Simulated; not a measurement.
# N: symmetry broken, then relaxed, part 2 of 3

This session takes N and sets out to break the symmetry and see whether a relaxation comes back.

DFT LDA, scalar-relativistic, plane waves, PAW. The steps go on from the part before.

### Step 8. Relaxation of the disturbed structure

input.yaml reads:

```yaml
crystal:
  lattice:
    - [0.0849291416, 1.6095575356, 1.6883761127]
    - [1.5446221267, 0.1550678841, 1.6182373702]
    - [1.5389386129, 1.5337352793, 0.1607513979]
  atoms:
    - { symbol: "N", position: [0.0, 0.0, 0.0] }
basis:
  ecutwfc: 420
kpoints:
  mp_grid: { grid: [18, 18, 18] }
hamiltonian:
  xc: lda
scf:
  occupations: { method: gaussian, width: 0.15 }
output:
  forces: true
  stress: true
  eigenvalues: true
relax:
  adjacent_minimum: "off"
  f_tol: 0.01
  max_steps: 80
  cell: { stress_tol: 0.1 }
```

Command:

```console
$ dft run input.yaml --threads 1 --pin off --max-ram 2560MiB --backend cpu --events-out ev --progress --plain --runs-dir out
```

Standard output:

```text
Warning: RAYON_NUM_THREADS=1 ignored (pool sized by the plan → 1); use --threads N
Engine: dft, aarch64-unknown-linux-gnu
Pseudopotentials: kind: paw
Pseudopotential: N, paw, valence charge 5, recommended cutoff 420 eV (normal), N.paw
Functional definition: SPW92
  exchange = slater_x
  correlation = pw_c
Crystal: 1 atoms, lattice volume = 6.997 Å³
Basis set: ecut = 420 eV, 137 PW (Γ)
Bands: 7, of which v1, the nominal top of the filled ones, is band 3 counted from 1 (2 counted from 0)
Symmetry: 2 space group operations
Space group: P-1 (ITA 2), of the structure as read, at distance tolerance 1.9e-5 Å
k-points: 2920 of 5832
Non-local potential: N, projectors of the file, l = 0: 2, l = 1: 2, l = 2: 1
PAW form: soft (Blöchl's): semilocal exchange-correlation on the pseudo side does not see the compensation charge
PAW frozen core: N, regenerated for the run's functional, and the local potential with it (the file was generated under x = pbe(κ = 0.804, μ = 0.2195149727645171), c = pbe(β = 0.06672455060314922))
PAW one-centre angular grid: N, 110 points (default); XC on 64 Gauss nodes
Initial density: superposition of atomic densities (neutral atoms: chi_scale 0, normalization atom), corrected by the library's trained network
Initial wavefunctions: pseudopotential atomic-orbital guess
Functional: x = slater, c = lda
SCF iter   1: F=—  HF=-369.559870 eV  |F-HF|=—  |Δ(HF+E_count)|=         —  Δρ=9.93e-3  dr2=3.73e-3  ethr=1.77e-3  ⟨swp⟩=5.0  Hψ=144359  notcnv=0
preconditioner: auto → none  [metal: Δε(μ)=0.002 eV  Ē_g=25.550 eV  σ=0.150 eV  W_gap=0.01  n_scr=0 (ndim 8)  ℏωp=31.4 eV  f_vac=0.000  D(μ)=0.59/eV (n_scr^D=8)]
SCF iter   2: F=—  HF=-369.558158 eV  |F-HF|=—  |Δ(HF+E_count)|=   1.71e-3  Δρ=4.08e-3  dr2=6.15e-4  ethr=7.47e-5  ⟨swp⟩=1.0  Hψ=43806  notcnv=0
SCF iter   3: F=—  HF=-369.557984 eV  |F-HF|=—  |Δ(HF+E_count)|=   1.75e-4  Δρ=8.61e-4  dr2=2.22e-5  ethr=1.23e-5  ⟨swp⟩=2.2  Hψ=25988  notcnv=0
SCF iter   4: F=—  HF=-369.557972 eV  |F-HF|=—  |Δ(HF+E_count)|=   1.15e-5  Δρ=1.61e-4  dr2=6.90e-7  ethr=4.44e-7  ⟨swp⟩=2.4  Hψ=26109  notcnv=0
SCF iter   5: F=—  HF=-369.557972 eV  |F-HF|=—  |Δ(HF+E_count)|=   6.32e-8  Δρ=5.21e-5  dr2=1.12e-7  ethr=1.38e-8  ⟨swp⟩=1.0  Hψ=19209  notcnv=0
SCF iter   6: F=-369.557972 eV  HF=-369.557972 eV  |F-HF|=2.86e-9  |Δ(HF+E_count)|=   3.72e-8  Δρ=1.02e-5  dr2=4.46e-9  ethr=2.00e-9  ⟨swp⟩=4.6  Hψ=61666  notcnv=0
SCF 1 converged in 6 iterations: F = -369.557972 eV  dr2 = 4.46e-9
relax step   1: F+E_penalty+E_count = -369.55797201 eV  Δ(F+E_penalty+E_count) = +0.000e0 eV  max|allowed force component| = 0.000e0 eV/Å  Δτ_max = 0.0000 Å  P = +1.166 GPa  Ω = 6.997 Å³  (6 SCF iters, dr2 threshold 1.00e-7 eV, accepted)
Crystal: 1 atoms, lattice volume = 7.074 Å³
Initial density: handed on by an earlier stage of this run
Initial wavefunctions: those handed on with the density
iter 1 solved again at ethr=9.37e-6 eV; its pass at ethr=3.10e-3 eV (dr2=4.68e-4 eV) is discarded
SCF iter   1: F=—  HF=-369.624840 eV  |F-HF|=—  |Δ(HF+E_count)|=         —  Δρ=5.32e-3  dr2=4.65e-4  ethr=9.37e-6  ⟨swp⟩=1.2  Hψ=202405  notcnv=0
preconditioner: auto → none  [metal: Δε(μ)=0.002 eV  Ē_g=25.436 eV  σ=0.150 eV  W_gap=0.01  n_scr=0 (ndim 8)  ℏωp=31.2 eV  f_vac=0.000  D(μ)=0.58/eV (n_scr^D=6)]
SCF iter   2: F=—  HF=-369.624791 eV  |F-HF|=—  |Δ(HF+E_count)|=   4.87e-5  Δρ=2.30e-3  dr2=8.51e-5  ethr=9.31e-6  ⟨swp⟩=1.0  Hψ=20440  notcnv=0
SCF iter   3: F=—  HF=-369.624790 eV  |F-HF|=—  |Δ(HF+E_count)|=   1.06e-6  Δρ=1.59e-4  dr2=5.23e-7  ethr=1.70e-6  ⟨swp⟩=1.0  Hψ=20440  notcnv=0
SCF iter   4: F=-369.624790 eV  HF=-369.624790 eV  |F-HF|=1.00e-10  |Δ(HF+E_count)|=   1.11e-7  Δρ=4.85e-6  dr2=4.87e-10  ethr=2.00e-9  ⟨swp⟩=4.4  Hψ=89588  notcnv=0
SCF 2 converged in 4 iterations: F = -369.624790 eV  dr2 = 4.87e-10
relax step   2: F+E_penalty+E_count = -369.62479035 eV  Δ(F+E_penalty+E_count) = -6.682e-2 eV  max|allowed force component| = 0.000e0 eV/Å  Δτ_max = 0.0000 Å  P = -2.343 GPa  Ω = 7.074 Å³  energy of the carried Pulay correction = -1.327e-3 eV  (4 SCF iters, dr2 threshold 1.00e-7 eV, accepted)
Crystal: 1 atoms, lattice volume = 7.073 Å³
Basis set: ecut = 420 eV, 141 PW (Γ)
iter 1 solved again at ethr=3.21e-5 eV; its pass at ethr=3.10e-3 eV (dr2=1.60e-3 eV) is discarded
SCF iter   1: F=—  HF=-369.722627 eV  |F-HF|=—  |Δ(HF+E_count)|=         —  Δρ=9.58e-3  dr2=1.62e-3  ethr=3.21e-5  ⟨swp⟩=1.0  Hψ=203797  notcnv=0
preconditioner: auto → none  [metal: Δε(μ)=0.004 eV  Ē_g=25.498 eV  σ=0.150 eV  W_gap=0.02  n_scr=0 (ndim 8)  ℏωp=31.2 eV  f_vac=0.000  D(μ)=0.56/eV (n_scr^D=4)]
SCF iter   2: F=—  HF=-369.722317 eV  |F-HF|=—  |Δ(HF+E_count)|=   3.10e-4  Δρ=3.91e-3  dr2=2.53e-4  ethr=3.21e-5  ⟨swp⟩=1.0  Hψ=20440  notcnv=0
SCF iter   3: F=—  HF=-369.722289 eV  |F-HF|=—  |Δ(HF+E_count)|=   2.85e-5  Δρ=3.25e-4  dr2=2.21e-6  ethr=5.07e-6  ⟨swp⟩=1.0  Hψ=20440  notcnv=0
SCF iter   4: F=—  HF=-369.722290 eV  |F-HF|=—  |Δ(HF+E_count)|=   1.03e-6  Δρ=2.08e-5  dr2=1.30e-8  ethr=2.00e-9  ⟨swp⟩=5.0  Hψ=100761  notcnv=0
SCF iter   5: F=-369.722290 eV  HF=-369.722290 eV  |F-HF|=1.38e-11  |Δ(HF+E_count)|=   3.80e-9  Δρ=1.92e-6  dr2=5.45e-11  ethr=2.60e-10  ⟨swp⟩=1.4  Hψ=57608  notcnv=0
SCF 3 converged in 5 iterations: F = -369.722290 eV  dr2 = 5.45e-11
relax step   3: F+E_penalty+E_count = -369.72228977 eV  Δ(F+E_penalty+E_count) = -9.750e-2 eV  max|allowed force component| = 0.000e0 eV/Å  Δτ_max = 0.0000 Å  P = -4.972 GPa  Ω = 7.073 Å³  energy of the carried Pulay correction = -1.857e-3 eV  (5 SCF iters, dr2 threshold 1.00e-7 eV, accepted)
[... from here on, the SCF cycles and remarks between the steps are left out ...]
relax step   4: F+E_penalty+E_count = -369.87528800 eV  Δ(F+E_penalty+E_count) = -1.530e-1 eV  max|allowed force component| = 0.000e0 eV/Å  Δτ_max = 0.0000 Å  P = -5.425 GPa  Ω = 6.932 Å³  energy of the carried Pulay correction = -9.315e-4 eV  (5 SCF iters, dr2 threshold 1.00e-7 eV, accepted)
relax step   5: F+E_penalty+E_count = -370.01668668 eV  Δ(F+E_penalty+E_count) = -1.414e-1 eV  max|allowed force component| = 0.000e0 eV/Å  Δτ_max = 0.0000 Å  P = -3.390 GPa  Ω = 6.722 Å³  energy of the carried Pulay correction = +8.414e-4 eV  (5 SCF iters, dr2 threshold 1.00e-7 eV, accepted)
relax step   6: F+E_penalty+E_count = -370.14694717 eV  Δ(F+E_penalty+E_count) = -1.303e-1 eV  max|allowed force component| = 0.000e0 eV/Å  Δτ_max = 0.0000 Å  P = -1.010 GPa  Ω = 6.507 Å³  energy of the carried Pulay correction = +2.858e-3 eV  (5 SCF iters, dr2 threshold 1.00e-7 eV, accepted)
relax step   7: F+E_penalty+E_count = -370.28263242 eV  Δ(F+E_penalty+E_count) = -1.357e-1 eV  max|allowed force component| = 0.000e0 eV/Å  Δτ_max = 0.0000 Å  P = +0.425 GPa  Ω = 6.290 Å³  energy of the carried Pulay correction = +5.026e-3 eV  (5 SCF iters, dr2 threshold 1.00e-7 eV, accepted)
relax step   8: F+E_penalty+E_count = -370.41940072 eV  Δ(F+E_penalty+E_count) = -1.368e-1 eV  max|allowed force component| = 0.000e0 eV/Å  Δτ_max = 0.0000 Å  P = -0.636 GPa  Ω = 6.082 Å³  energy of the carried Pulay correction = +7.148e-3 eV  (5 SCF iters, dr2 threshold 1.00e-7 eV, accepted)
relax step   9: F+E_penalty+E_count = -370.52890447 eV  Δ(F+E_penalty+E_count) = -1.095e-1 eV  max|allowed force component| = 0.000e0 eV/Å  Δτ_max = 0.0000 Å  P = +1.304 GPa  Ω = 5.889 Å³  energy of the carried Pulay correction = +9.207e-3 eV  (5 SCF iters, dr2 threshold 1.00e-7 eV, accepted)
relax step  10: F+E_penalty+E_count = -370.59498142 eV  Δ(F+E_penalty+E_count) = -6.608e-2 eV  max|allowed force component| = 0.000e0 eV/Å  Δτ_max = 0.0000 Å  P = +0.210 GPa  Ω = 5.757 Å³  energy of the carried Pulay correction = +1.043e-2 eV  (5 SCF iters, dr2 threshold 1.00e-7 eV, accepted)
relax step  11: F+E_penalty+E_count = -370.64112537 eV  Δ(F+E_penalty+E_count) = -4.614e-2 eV  max|allowed force component| = 0.000e0 eV/Å  Δτ_max = 0.0000 Å  P = +1.060 GPa  Ω = 5.658 Å³  energy of the carried Pulay correction = +1.113e-2 eV  (5 SCF iters, dr2 threshold 1.00e-7 eV, accepted)
relax step  12: F+E_penalty+E_count = -370.65164041 eV  Δ(F+E_penalty+E_count) = -1.052e-2 eV  max|allowed force component| = 0.000e0 eV/Å  Δτ_max = 0.0000 Å  P = +1.469 GPa  Ω = 5.627 Å³  energy of the carried Pulay correction = +1.108e-2 eV  (5 SCF iters, dr2 threshold 1.00e-7 eV, accepted)
relax step  13: F+E_penalty+E_count = -370.65085150 eV  Δ(F+E_penalty+E_count) = +7.889e-4 eV  max|allowed force component| = 0.000e0 eV/Å  Δτ_max = 0.0000 Å  P = -4.556 GPa  Ω = 5.782 Å³  energy of the carried Pulay correction = +9.003e-3 eV  (5 SCF iters, dr2 threshold 1.00e-7 eV, accepted)
relax step  14: F+E_penalty+E_count = -370.65630979 eV  Δ(F+E_penalty+E_count) = -5.458e-3 eV  max|allowed force component| = 0.000e0 eV/Å  Δτ_max = 0.0000 Å  P = +0.457 GPa  Ω = 5.671 Å³  energy of the carried Pulay correction = +1.025e-2 eV  (4 SCF iters, dr2 threshold 1.00e-7 eV, accepted)
relax step  15: F+E_penalty+E_count = -370.65679915 eV  Δ(F+E_penalty+E_count) = -4.894e-4 eV  max|allowed force component| = 0.000e0 eV/Å  Δτ_max = 0.0000 Å  P = -0.262 GPa  Ω = 5.674 Å³  energy of the carried Pulay correction = +1.033e-2 eV  (4 SCF iters, dr2 threshold 1.00e-7 eV, accepted)
relax step  16: F+E_penalty+E_count = -370.65705082 eV  Δ(F+E_penalty+E_count) = -2.517e-4 eV  max|allowed force component| = 0.000e0 eV/Å  Δτ_max = 0.0000 Å  P = -0.279 GPa  Ω = 5.677 Å³  energy of the carried Pulay correction = +1.022e-2 eV  (3 SCF iters, dr2 threshold 1.00e-7 eV, accepted)
relax step  17: F+E_penalty+E_count = -370.65714231 eV  Δ(F+E_penalty+E_count) = -9.149e-5 eV  max|allowed force component| = 0.000e0 eV/Å  Δτ_max = 0.0000 Å  P = -0.064 GPa  Ω = 5.672 Å³  energy of the carried Pulay correction = +1.028e-2 eV  (3 SCF iters, dr2 threshold 1.00e-7 eV, accepted)
relax step  18: F+E_penalty+E_count = -370.65715609 eV  Δ(F+E_penalty+E_count) = -1.378e-5 eV  max|allowed force component| = 0.000e0 eV/Å  Δτ_max = 0.0000 Å  P = -0.009 GPa  Ω = 5.670 Å³  energy of the carried Pulay correction = +1.029e-2 eV  (2 SCF iters, dr2 threshold 8.23e-8 eV, accepted)
relax step  19: F+E_penalty+E_count = -370.80733768 eV  Δ(F+E_penalty+E_count) = -1.502e-1 eV  max|allowed force component| = 0.000e0 eV/Å  Δτ_max = 0.0000 Å  P = +16.513 GPa  Ω = 5.670 Å³  stress off target by 4.65e1 GPa  SCF on the basis re-selected at this cell (its energy is not comparable with the rows above)  (6 SCF iters)
relax step  20: F+E_penalty+E_count = -370.84840691 eV  Δ(F+E_penalty+E_count) = -4.107e-2 eV  max|allowed force component| = 0.000e0 eV/Å  Δτ_max = 0.0000 Å  P = +9.039 GPa  Ω = 5.785 Å³  energy of the carried Pulay correction = -1.790e-3 eV  (5 SCF iters, dr2 threshold 1.00e-7 eV, accepted)
relax step  21: F+E_penalty+E_count = -370.85614817 eV  Δ(F+E_penalty+E_count) = -7.741e-3 eV  max|allowed force component| = 0.000e0 eV/Å  Δτ_max = 0.0000 Å  P = -1.052 GPa  Ω = 5.985 Å³  energy of the carried Pulay correction = -4.539e-3 eV  (5 SCF iters, dr2 threshold 1.00e-7 eV, accepted)
relax step  22: F+E_penalty+E_count = -370.85663644 eV  Δ(F+E_penalty+E_count) = -4.883e-4 eV  max|allowed force component| = 0.000e0 eV/Å  Δτ_max = 0.0000 Å  P = +0.126 GPa  Ω = 5.955 Å³  energy of the carried Pulay correction = -4.206e-3 eV  (3 SCF iters, dr2 threshold 1.00e-7 eV, accepted)
relax step  23: F+E_penalty+E_count = -370.85686270 eV  Δ(F+E_penalty+E_count) = -2.263e-4 eV  max|allowed force component| = 0.000e0 eV/Å  Δτ_max = 0.0000 Å  P = +0.054 GPa  Ω = 5.958 Å³  energy of the carried Pulay correction = -4.208e-3 eV  (3 SCF iters, dr2 threshold 1.00e-7 eV, accepted)
relax step  24: F+E_penalty+E_count = -370.85684745 eV  Δ(F+E_penalty+E_count) = +1.524e-5 eV  max|allowed force component| = 0.000e0 eV/Å  Δτ_max = 0.0000 Å  P = +0.003 GPa  Ω = 5.959 Å³  energy of the carried Pulay correction = -4.224e-3 eV  (2 SCF iters, dr2 threshold 8.23e-8 eV, accepted)
relax step  25: F+E_penalty+E_count = -370.86460186 eV  Δ(F+E_penalty+E_count) = -7.754e-3 eV  max|allowed force component| = 0.000e0 eV/Å  Δτ_max = 0.0000 Å  P = +1.499 GPa  Ω = 5.959 Å³  stress off target by 3.35e0 GPa  SCF on the basis re-selected at this cell (its energy is not comparable with the rows above)  (5 SCF iters)
relax step  26: F+E_penalty+E_count = -370.86450442 eV  Δ(F+E_penalty+E_count) = +9.744e-5 eV  max|allowed force component| = 0.000e0 eV/Å  Δτ_max = 0.0000 Å  P = +0.204 GPa  Ω = 5.990 Å³  energy of the carried Pulay correction = -4.218e-4 eV  (3 SCF iters, dr2 threshold 1.00e-7 eV, accepted)
relax step  27: F+E_penalty+E_count = -370.86444022 eV  Δ(F+E_penalty+E_count) = +6.420e-5 eV  max|allowed force component| = 0.000e0 eV/Å  Δτ_max = 0.0000 Å  P = +0.003 GPa  Ω = 5.995 Å³  energy of the carried Pulay correction = -4.898e-4 eV  (3 SCF iters, dr2 threshold 1.00e-7 eV, accepted)
iter 1 solved again at ethr=1.57e-7 eV; its pass at ethr=3.10e-3 eV (dr2=7.86e-6 eV) is discarded
SCF iter   1: F=—  HF=-370.864933 eV  |F-HF|=—  |Δ(HF+E_count)|=         —  Δρ=8.32e-5  dr2=5.91e-8  ethr=1.57e-7  ⟨swp⟩=2.1  Hψ=199026  notcnv=0
SCF iter   2: F=—  HF=-370.864933 eV  |F-HF|=—  |Δ(HF+E_count)|=   4.46e-9  Δρ=3.89e-5  dr2=1.12e-8  ethr=1.18e-9  ⟨swp⟩=1.7  Hψ=23451  notcnv=0
SCF iter   3: F=—  HF=-370.864933 eV  |F-HF|=—  |Δ(HF+E_count)|=   4.96e-9  Δρ=3.70e-6  dr2=1.00e-10  ethr=2.23e-10  ⟨swp⟩=1.5  Hψ=23846  notcnv=0
SCF iter   4: F=-370.864933 eV  HF=-370.864933 eV  |F-HF|=1.14e-13  |Δ(HF+E_count)|=  8.17e-11  Δρ=1.34e-7  dr2=2.42e-13  ethr=1.00e-12  ⟨swp⟩=3.8  Hψ=48322  notcnv=0
SCF 28 converged in 4 iterations: F = -370.864933 eV  dr2 = 2.42e-13
relax step  28: F+E_penalty+E_count = -370.86493273 eV  Δ(F+E_penalty+E_count) = -4.925e-4 eV  max|allowed force component| = 0.000e0 eV/Å  Δτ_max = 0.0000 Å  P = +0.002 GPa  Ω = 5.995 Å³  stress off target by 7.56e-2 GPa  SCF on the basis re-selected at this cell (its energy is not comparable with the rows above)  (4 SCF iters)
basis re-selected at this cell: Δ(F+E_penalty+E_count) = -4.925e-4 eV, ΔP = -0.000 GPa vs the last step (what re-selecting the basis moved, of the pressure what is left beyond the Pulay correction that the steps carried, after the strain that the cell walked since its last selection, with what the two solves' SCF thresholds leave and, on support functions, any second-order correction that the steps lacked; it is no measure of the basis error at this ecutwfc). This SCF's stress stands 7.56e-2 GPa from its target on what of the cell is left free (relax.cell.stress_tol is 1.00e-1 GPa) and its largest allowed force component is 0.00e0 eV/Å (relax.f_tol is 1.00e-2 eV/Å): within both
SCF converged after 4 iterations
Free energy (F): -370.864933 eV
Harris-Foulkes:  -370.864933 eV  (|F-HF|=1.14e-13)
Internal energy: -370.862218 eV  (E = F + TS)
E sigma→0 (E₀):  -370.863575 eV
Entropy (-TS):   -0.002715 eV (-2.715 meV/atom)
Fermi energy:    12.305351 eV
--- Per-component energies (eV) ---
  E_band       = 15.352264
  E_kinetic    = 124.784382
  E_local      = -111.347302  (includes V_loc(G=0)·N_el)
  E_nonlocal   = 48.030581
  E_hartree    = 23.328660
  E_xc         = -58.552401
  E_vxc        = -74.761632  (∫ρ·V_xc dr)
  E_paw        = -116.230925  (= ΣΔE_a)
  E_vpaw       = -18.011162  (= ΣTr[D̂ρ^β])
  E_aug_tail   = 0.000079  (compensation charges beyond the density's cutoff)
  E_ewald      = -280.955336
  E_core_change = 0.080044  (= ΣΔE_core)
  E_smearing   = -0.002715  (= −TS)
  E_closure    = 0.000000  (closes the sum)
  Σ components = -370.864933   (vs F -370.864933, Δ=0.00e0)
--- Forces (eV/Å), atoms counted from 1 ---
  atom   1  N      0.00000000     0.00000000     0.00000000
  max |Σ_I F_I| component: 0.00e0 eV/Å
--- Stress (GPa, compression-positive) ---
       -0.040060      -0.018585      -0.001949
       -0.018585      -0.020576       0.026314
       -0.001949       0.026314       0.067950
  P = ⅓ Tr σ = 0.0024 GPa (0.024 kbar)
--- Band table (eV; the first three rows and the last of 2920) ---
  k-point 0: bands = ["-11.4513", "15.4431", "17.1499", "17.1526", "34.9233", "38.7251", "39.3973"]
  k-point 1: bands = ["-11.2311", "14.9531", "16.6177", "17.2573", "35.3046", "39.1980", "40.0244"]
  k-point 2: bands = ["-10.5741", "13.6404", "15.2894", "17.5593", "35.9639", "40.4352", "41.8813"]
  k-point 2919: bands = ["-5.1511", "0.3136", "18.8841", "18.8865", "37.7814", "45.8284", "46.9748"]
--- Relaxed structure (25 steps of the walk, 25 accepted, 3 SCFs on fresh bases) ---
  F+E_penalty+E_count = -370.86493273 eV   max|allowed force component| = 0.000e0 eV/Å   (the final SCF, on the basis selected at the relaxed cell)
  cell:  # Å, volume = 5.9952 Å³
    - [0.011921275958662853, 1.6562143748885059, 2.6763554987828395]
    - [1.288377252858299, 0.497869868539372, 2.188758185353184]
    - [1.310815034608526, 1.2139018730125954, 0.5470328007044423]
  atoms:
    - { symbol: N, position: [0.0, 0.0, 0.0] }
```

It took 5.9 min on 1 thread of Arm Neoverse V2, shared host; peak memory 0.54 GiB.

The steps of the relaxation:

| step | energy from step 1 (eV/cell) | largest force component (eV/Å) | pressure (GPa) | volume (Å³) |
| --- | --- | --- | --- | --- |
| 1 | 0.0000 | 0.0000 | 1.17 | 7.00 |
| 2 | -0.0668 | 0.0000 | -2.34 | 7.07 |
| 3 | -0.1643 | 0.0000 | -4.97 | 7.07 |
| 4 | -0.3173 | 0.0000 | -5.43 | 6.93 |
| 5 | -0.4587 | 0.0000 | -3.39 | 6.72 |
| 6 | -0.5890 | 0.0000 | -1.01 | 6.51 |
| 7 | -0.7247 | 0.0000 | 0.43 | 6.29 |
| 8 | -0.8614 | 0.0000 | -0.64 | 6.08 |
| 9 | -0.9709 | 0.0000 | 1.30 | 5.89 |
| 10 | -1.0370 | 0.0000 | 0.21 | 5.76 |
| 11 | -1.0832 | 0.0000 | 1.06 | 5.66 |
| 12 | -1.0937 | 0.0000 | 1.47 | 5.63 |
| 13 | -1.0929 | 0.0000 | -4.56 | 5.78 |
| 14 | -1.0983 | 0.0000 | 0.46 | 5.67 |
| 15 | -1.0988 | 0.0000 | -0.26 | 5.67 |
| 16 | -1.0991 | 0.0000 | -0.28 | 5.68 |
| 17 | -1.0992 | 0.0000 | -0.06 | 5.67 |
| 18 | -1.0992 | 0.0000 | -0.01 | 5.67 |
| 19 | -1.2494 | 0.0000 | 16.51 | 5.67 |
| 20 | -1.2904 | 0.0000 | 9.04 | 5.79 |
| 21 | -1.2982 | 0.0000 | -1.05 | 5.98 |
| 22 | -1.2987 | 0.0000 | 0.13 | 5.96 |
| 23 | -1.2989 | 0.0000 | 0.05 | 5.96 |
| 24 | -1.2989 | 0.0000 | 0.00 | 5.96 |
| 25 | -1.3066 | 0.0000 | 1.50 | 5.96 |
| 26 | -1.3065 | 0.0000 | 0.20 | 5.99 |
| 27 | -1.3065 | 0.0000 | 0.00 | 6.00 |
| 28 | -1.3070 | 0.0000 | 0.00 | 6.00 |

Step 1 is the start. Steps 19, 25, 28 each repeat the geometry before them on a plane-wave basis chosen anew, so the energy can jump there without any move. The walk judges its steps with a correction for the finite basis (Pulay term) that this column leaves out, so accepted steps can climb here and lower ones be refused.

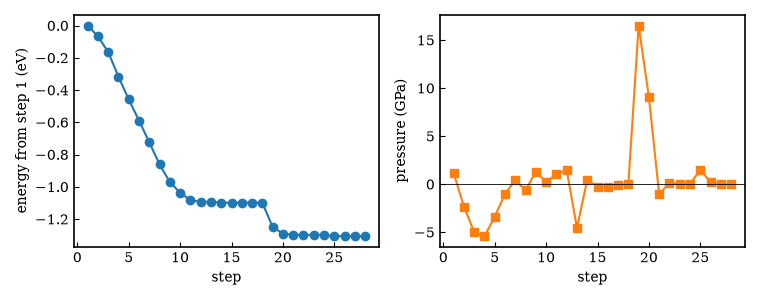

Energy and pressure along the relaxation.

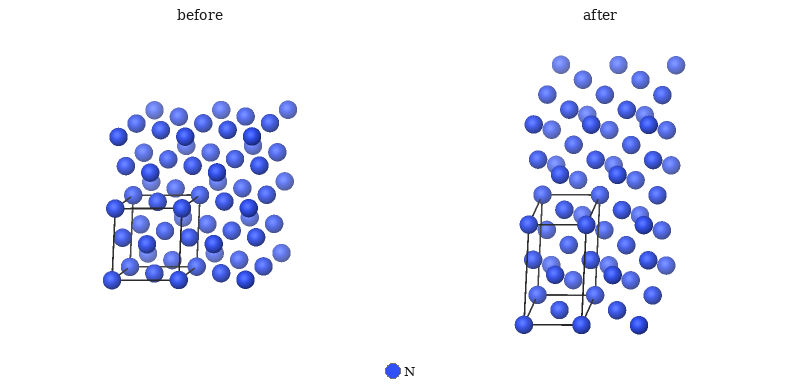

Before and after, at one scale.

|  | before | after | change |
| --- | --- | --- | --- |
| a (Å) | 2.334 | 3.147 | +34.8 % |
| b (Å) | 2.242 | 2.588 | +15.4 % |
| c (Å) | 2.179 | 1.868 | -14.2 % |
| α (°) | 53.95 | 43.80 | -18.8 % |
| β (°) | 55.63 | 53.59 | -3.7 % |
| γ (°) | 53.51 | 34.69 | -35.2 % |
| volume (Å³/atom) | 7.00 | 6.00 | -14.3 % |
| shortest distance (Å) | 2.006 | 1.791 | -10.7 % |
| space group (0.01 Å) | P-1 | P4/mmm | changed |

[end of part 2 of 3]
